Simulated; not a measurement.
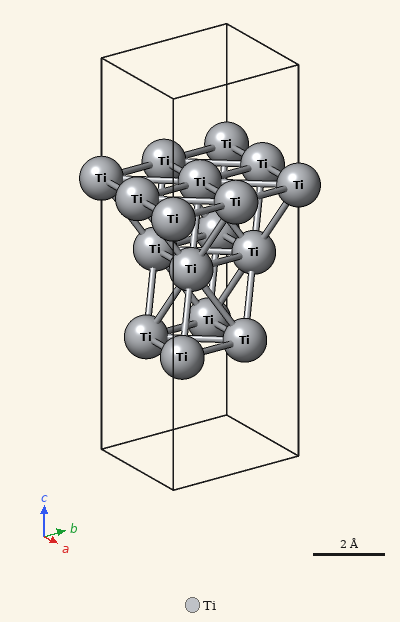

The input geometry (ball-and-stick view of the 2 × 2 repeat of the cell, with the vacuum cut short, seen slightly off an axis). An atom can appear more than once, as a periodic image.

# Single-point calculation of Ti

The run: single-point calculation of Ti (slab, 3 atoms in the cell). Method and program: DFT, LDA, plane waves, PAW, PAW set soft_1, no spin polarisation.

The structure derives from an entry of the Crystallography Open Database.

### Input
```yaml
crystal:
  lattice:
    - [2.829200689, 0.0, 0.0]
    - [-1.4146003445, 2.4501596691, 0.0]
    - [0.0, 0.0, 18.6200653787]
  atoms:
    - { symbol: Ti, position: [0.6666666667, 0.3333333333, 0.3759385296] }
    - { symbol: Ti, position: [0.3333333333, 0.6666666667, 0.4936282154] }
    - { symbol: Ti, position: [0.0, 0.0, 0.6113109237] }
basis:
  ecutwfc: "14.7 Ry"
  ecutrho_ratio: 8
kpoints:
  mp_grid: { grid: [12, 12, 1] }
hamiltonian:
  xc: lda
  pseudopotentials: { kind: paw, paw: { folder: soft_1 } }
scf:
  occupations: { method: tetrahedron_uncorrected }
output:
  forces: true
  eigenvalues: true
efield:
  axis: 3
  dipole_correction: true
  ramp_width: 0.04
```

Hardware: 2 threads of Intel Xeon (Granite Rapids), 144 GiB of memory available, shared host.

Run as:
```bash
dft run input.yaml --threads 2 --pin off --max-ram 6144MiB --backend cpu --events-out ev --progress --plain --runs-dir out
```

### What the program printed
```
Warning: basis.ecutwfc = 200.00368890801178 eV is below the records' recommended 420 eV, and the density's cutoff is lower with it unless basis.ecutrho_ratio is high enough to keep the records' density cutoff: compare with a run at a higher cutoff
Warning: basis.ecutrho_ratio = 8 (ecutrho = 1600.0295112640943 eV) is below the records' recommended 1680 eV
Warning: [file] the record states the generating functional pbe (its physics header spells it `PBE`), which answers neither for hamiltonian.xc's functional nor for the lda family's — results may be inconsistent (PPs are generated against a specific XC)
Engine: dft, x86_64-unknown-linux-gnu
Pseudopotentials: kind: paw
Pseudopotential: Ti, paw, valence charge 12, recommended cutoff 420 eV (normal), [file]
Functional definition: SPW92
  exchange = slater_x
  correlation = pw_c
Crystal: 3 atoms, lattice volume = 129.074 Å³
Basis set: ecut = 200.00368890801178 eV, 853 PW (Γ)
Bands: 22, of which v1, the nominal top of the filled ones, is band 18 counted from 1 (17 counted from 0)
Symmetry: 6 space group operations
Space group: P3m1 (ITA 156), of the structure as read, at distance tolerance 5.1e-5 Å
k-points: 19 of 144 (time reversal used)
Non-local potential: Ti, projectors of the file, l = 0: 3, l = 1: 2, l = 2: 3, l = 3: 1
PAW form: soft (Blöchl's): semilocal exchange-correlation on the pseudo side does not see the compensation charge
PAW frozen core: Ti, regenerated for the run's functional, and the local potential with it (the file was generated under x = pbe(κ = 0.804, μ = 0.2195149727645171), c = pbe(β = 0.06672455060314922))
PAW one-centre angular grid: Ti, 590 points (default); XC on 64 Gauss nodes
Initial density: superposition of atomic densities (neutral atoms: chi_scale 0, normalization atom)
Initial wavefunctions: pseudopotential atomic-orbital guess
Functional: x = slater, c = lda
SCF iter   1: F=—  HF=-7343.906318 eV  |F-HF|=—  |Δ(HF+E_count)|=         —  Δρ=8.31e-2  dr2=4.56e1  ethr=3.10e-3  p=-0.000 e·Å  D=-2.39e-6 V/Å  ΔV_dip=0.00 eV  dr2_dipole=1.73e-7  V_vac-E_F(+/−)=7.99/7.99 eV  ⟨swp⟩=8.9  Hψ=2262  notcnv=0
efield: sawtooth ramp at fractional position 0.9736 (placed from the atoms, in the widest stretch of the axis that holds none; the zero of the levels goes with the place), width 0.0400; the density the first Hamiltonian is built on has a dipole p = -0.000 e·Å; the dipole correction subtracts the counter field D = -2.39e-6 V/Å, which shifts the + side's vacuum level by +0.00 eV against the − side's; the planar-averaged density in the ramp window peaks in size at 3.1e-6 e/Å³
preconditioner: auto → none  [metal: no gap  n_scr=12 (ndim 8)  ℏωp=11.3 eV  f_vac=0.520  sad-step TF]
SCF iter   2: F=—  HF=-7340.187688 eV  |F-HF|=—  |Δ(HF+E_count)|=    3.72e0  Δρ=5.10e-2  dr2=7.61e0  ethr=3.10e-3  p=-0.000 e·Å  D=-8.57e-7 V/Å  ΔV_dip=0.00 eV  dr2_dipole=1.39e-8  V_vac-E_F(+/−)=8.60/8.60 eV  ⟨swp⟩=3.1  Hψ=1120  notcnv=0  κ⁻¹=1.0e0(r=1)
SCF iter   3: F=—  HF=-7340.676377 eV  |F-HF|=—  |Δ(HF+E_count)|=   4.89e-1  Δρ=4.05e-2  dr2=1.98e1  ethr=3.10e-3  p=0.000 e·Å  D=4.41e-5 V/Å  ΔV_dip=-0.00 eV  dr2_dipole=1.58e-5  V_vac-E_F(+/−)=2.24/2.24 eV  ⟨swp⟩=4.3  Hψ=1230  notcnv=0  defer=5  κ⁻¹=6.0e-1(r=2)
SCF iter   4: F=—  HF=-7338.805836 eV  |F-HF|=—  |Δ(HF+E_count)|=    1.87e0  Δρ=2.38e-2  dr2=5.63e0  ethr=3.10e-3  p=-0.001 e·Å  D=-1.35e-3 V/Å  ΔV_dip=0.03 eV  dr2_dipole=1.27e-2  V_vac-E_F(+/−)=6.39/6.36 eV  ⟨swp⟩=4.3  Hψ=1166  notcnv=0  defer=1  κ⁻¹=1.4e-2(r=3)
SCF iter   5: F=—  HF=-7338.916282 eV  |F-HF|=—  |Δ(HF+E_count)|=   1.10e-1  Δρ=3.52e-2  dr2=3.02e1  ethr=3.10e-3  p=0.034 e·Å  D=4.81e-2 V/Å  ΔV_dip=-0.90 eV  dr2_dipole=1.40e1  V_vac-E_F(+/−)=5.20/6.09 eV  ⟨swp⟩=2.6  Hψ=715  notcnv=0  defer=2  κ⁻¹=1.2e-2(r=4)
SCF iter   6: F=—  HF=-7338.564286 eV  |F-HF|=—  |Δ(HF+E_count)|=   3.52e-1  Δρ=5.62e-3  dr2=7.28e-2  ethr=3.10e-3  p=-0.001 e·Å  D=-1.32e-3 V/Å  ΔV_dip=0.02 eV  dr2_dipole=5.28e-3  V_vac-E_F(+/−)=5.59/5.57 eV  ⟨swp⟩=2.8  Hψ=713  notcnv=0  defer=2  κ⁻¹=1.1e-4(r=5)
SCF iter   7: F=—  HF=-7338.561644 eV  |F-HF|=—  |Δ(HF+E_count)|=   2.64e-3  Δρ=1.91e-3  dr2=7.45e-3  ethr=2.02e-4  p=-0.001 e·Å  D=-1.23e-3 V/Å  ΔV_dip=0.02 eV  dr2_dipole=1.15e-3  V_vac-E_F(+/−)=5.34/5.32 eV  ⟨swp⟩=3.1  Hψ=656  notcnv=0  defer=3  κ⁻¹=7.9e-5(r=6)
SCF iter   8: F=—  HF=-7338.563074 eV  |F-HF|=—  |Δ(HF+E_count)|=   1.43e-3  Δρ=6.62e-4  dr2=9.12e-4  ethr=2.07e-5  p=0.001 e·Å  D=1.89e-3 V/Å  ΔV_dip=-0.04 eV  dr2_dipole=2.73e-5  V_vac-E_F(+/−)=5.12/5.16 eV  ⟨swp⟩=2.5  Hψ=593  notcnv=0  defer=1  κ⁻¹=1.1e-5(r=7)
SCF iter   9: F=—  HF=-7338.563174 eV  |F-HF|=—  |Δ(HF+E_count)|=   1.00e-4  Δρ=4.66e-4  dr2=6.54e-4  ethr=2.53e-6  p=-0.001 e·Å  D=-1.88e-3 V/Å  ΔV_dip=0.04 eV  dr2_dipole=5.83e-6  V_vac-E_F(+/−)=5.14/5.11 eV  ⟨swp⟩=3.1  Hψ=705  notcnv=0  defer=1  κ⁻¹=3.4e-6(r=8)
SCF iter  10: F=—  HF=-7338.563159 eV  |F-HF|=—  |Δ(HF+E_count)|=   1.50e-5  Δρ=1.47e-4  dr2=2.82e-5  ethr=1.82e-6  p=0.000 e·Å  D=5.97e-5 V/Å  ΔV_dip=-0.00 eV  dr2_dipole=1.96e-6  V_vac-E_F(+/−)=5.11/5.11 eV  ⟨swp⟩=3.3  Hψ=645  notcnv=0  defer=2  κ⁻¹=1.1e-7(r=8)
SCF iter  11: F=—  HF=-7338.563168 eV  |F-HF|=—  |Δ(HF+E_count)|=   9.42e-6  Δρ=2.65e-5  dr2=2.66e-6  ethr=7.84e-8  p=-0.000 e·Å  D=-2.34e-5 V/Å  ΔV_dip=0.00 eV  dr2_dipole=3.54e-7  V_vac-E_F(+/−)=5.10/5.11 eV  ⟨swp⟩=2.9  Hψ=674  notcnv=0  defer=1  κ⁻¹=2.2e-8(r=8)
iter 12 met the thresholds in force, and the SCF goes on: an eigenvalue changes by 11.29 meV, over its tolerance of 10.00 meV (output.eigenvalues, Limitations)
SCF iter  12: F=-7338.563168 eV  HF=-7338.563168 eV  |F-HF|=3.19e-8  |Δ(HF+E_count)|=   1.11e-7  Δρ=5.90e-6  dr2=5.37e-8  ethr=2.78e-10  p=0.000 e·Å  D=1.80e-5 V/Å  ΔV_dip=-0.00 eV  dr2_dipole=7.56e-9  V_vac-E_F(+/−)=5.10/5.11 eV  ⟨swp⟩=4.7  Hψ=1861  notcnv=0  κ⁻¹=1.1e-9(r=8)
SCF iter  13: F=-7338.563168 eV  HF=-7338.563168 eV  |F-HF|=1.65e-8  |Δ(HF+E_count)|=  5.46e-10  Δρ=2.51e-6  dr2=2.17e-8  ethr=1.49e-10  p=0.000 e·Å  D=5.82e-6 V/Å  ΔV_dip=-0.00 eV  dr2_dipole=6.29e-10  V_vac-E_F(+/−)=5.10/5.11 eV  ⟨swp⟩=2.5  Hψ=1452  notcnv=0
WARN: efield: at this solve's end the planar-averaged density reaches 4.17e-5 e/Å³ inside the ramp window [0.9199, 0.0673] (bound 1e-5 e/Å³), and 2.95e-5 e/Å³ on another of its planes; the window's nearer edge stands 5.75 Å from this solve's nearest atom along the axis. Its work functions, free energy, forces, stress, dipole, levels and responses can be off, and this figure does not tell by how much. A short vacuum, a low `basis.ecutwfc` or `basis.ecutrho_ratio` and negative occupations (`scf.occupations.method`) can put density there. See the manual's quickstart, § The vacuum guard
SCF 1 converged in 13 iterations: F = -7338.563168 eV  dr2 = 2.17e-8
  greatest PAW one-centre occupation: 1.022 electrons in one spin orbital (limit 2), on the Ti atom at site 1 (counted from 0), in its partial waves of l = 1
```

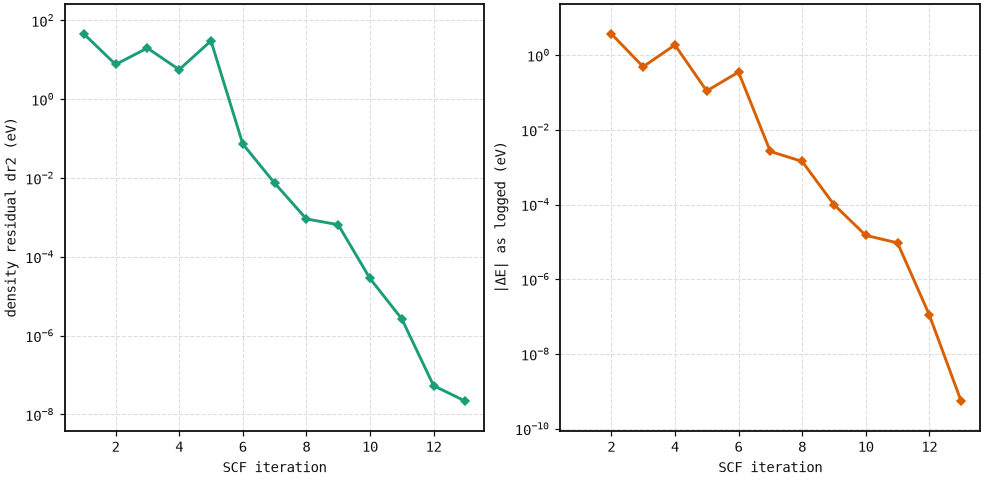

Convergence of the self-consistent field: density residual dr2 and size of the energy change against the SCF iteration. The residual falls unevenly and jumps up by a factor of two or more 2 times on the way down.

```
SCF converged after 13 iterations
Stability not checked: this state was not tested for a lower state beside it, because the mixer in use, unlike msr1, does not test its closes by its own steps (another_mixer; see scf.mixing.algorithm and scf.lower_state_search)
an eigenvalue changed by more than its tolerance at an iteration that met the thresholds in force, so the SCF went on 1 time: the last check found none over its tolerance
Free energy (F): -7338.563168 eV
Harris-Foulkes:  -7338.563168 eV  (|F-HF|=1.65e-8)
Internal energy: -7338.563168 eV  (E = F + TS)
E sigma→0 (E₀):  -7338.563168 eV
Fermi energy:    2.375673 eV
Dipole field:    D = 0.000048 V/Å  (p = 0.000034 e·Å, saw-weighted, corrected)
Work function:   Φ+ = 5.1042 eV   Φ− = 5.1064 eV
Levels:          The Fermi level and band energies are counted from a zero that moves with the ramp; work functions are not
Vacuum region:   at the solve's end the planar-averaged density reaches 4.17e-5 e/Å³ inside the ramp window [0.9199, 0.0673] (bound 1e-5 e/Å³), and 2.95e-5 e/Å³ on another of its planes
--- Per-component energies (eV) ---
  E_band       = -893.196994
  E_kinetic    = 875.411123
  E_local      = -25223.658653  (includes V_loc(G=0)·N_el)
  E_nonlocal   = 179.329543
  E_hartree    = 12129.304793
  E_xc         = -351.436403
  E_vxc        = -443.077348  (∫ρ·V_xc dr)
  E_paw        = -2981.653816  (= ΣΔE_a)
  E_vpaw       = -539.796159  (= ΣTr[D̂ρ^β])
  E_aug_tail   = -0.000200  (compensation charges beyond the density's cutoff)
  E_efield     = 0.000000  (sawtooth field / dipole correction)
  E_vefield    = -0.000000  (∫n·V_field dr)
  E_ewald      = 8033.162592
  E_core_change = 0.977852  (= ΣΔE_core)
  E_smearing   = -0.000000  (= −TS)
  E_closure    = -0.000000  (closes the sum)
  Σ components = -7338.563168   (vs F -7338.563168, Δ=0.00e0)
--- Forces (eV/Å), atoms counted from 1 ---
  atom   1  Ti    -0.00000000    -0.00000000    -0.52268368
  atom   2  Ti    -0.00000000    -0.00000000    -0.00032756
  atom   3  Ti     0.00000000     0.00000000     0.52298181
  max |Σ_I F_I| component: 2.94e-5 eV/Å
--- Band table (eV; the first three rows and the last of 19) ---
  k-point 0: bands = ["-55.6105", "-55.5925", "-55.2149", "-32.0792", "-31.7960", "-31.4643", "-31.4643", "-31.4378", "-31.4378", "-31.1919", "-31.0831", "-31.0831", "-3.5716", "-2.1484", "-1.0213", "2.1918", "2.2007", "2.9651", "2.9651", "3.1909", "3.2336", "3.2336"]
  k-point 1: bands = ["-55.5997", "-55.5842", "-55.2067", "-32.0379", "-31.7700", "-31.4875", "-31.4649", "-31.4614", "-31.4455", "-31.1778", "-31.1023", "-31.0832", "-3.3604", "-1.9384", "-0.7955", "2.1961", "2.2210", "2.7673", "2.9860", "3.1061", "3.1929", "3.2635"]
  k-point 2: bands = ["-55.5748", "-55.5640", "-55.1902", "-32.0141", "-31.7764", "-31.5808", "-31.5578", "-31.4958", "-31.4631", "-31.1812", "-31.1561", "-31.0897", "-2.7651", "-1.3809", "-0.2678", "1.9286", "2.0699", "2.2749", "2.7980", "2.8416", "3.3208", "3.5938"]
  k-point 18: bands = ["-55.4748", "-55.4748", "-55.1147", "-32.0204", "-31.9276", "-31.9276", "-31.8834", "-31.8099", "-31.8099", "-31.3729", "-31.3729", "-31.2607", "0.6212", "0.6214", "0.8286", "1.5281", "1.5282", "2.1758", "2.4862", "2.4862", "2.5405", "2.7475"]
```

### Key numbers

- outcome: converged
- electrons treated: 36
- free energy: −7338.5632 eV
- Fermi energy: 2.376 eV
- gap on the k-point mesh: none (metallic)
- largest force (length of the vector): 0.523 eV/Å
- wall time: 0.86 s (CPU time 1.5 s)
- peak memory: 0.34 GiB

Settings chosen away from the usual ones: basis.ecutrho_ratio set to 8; basis.ecutwfc set to 14.7 Ry (from 420); scf.occupations.width removed; scf.occupations.method set to tetrahedron_uncorrected (from gaussian). These settings are looser than, or depart from, a standard set-up, so the numbers are not reference values for this system. Warnings of the run: the cutoff is below the recommended one; the PAW datasets were made with another functional; the density in the vacuum is higher than it should be, so vacuum levels may be off.
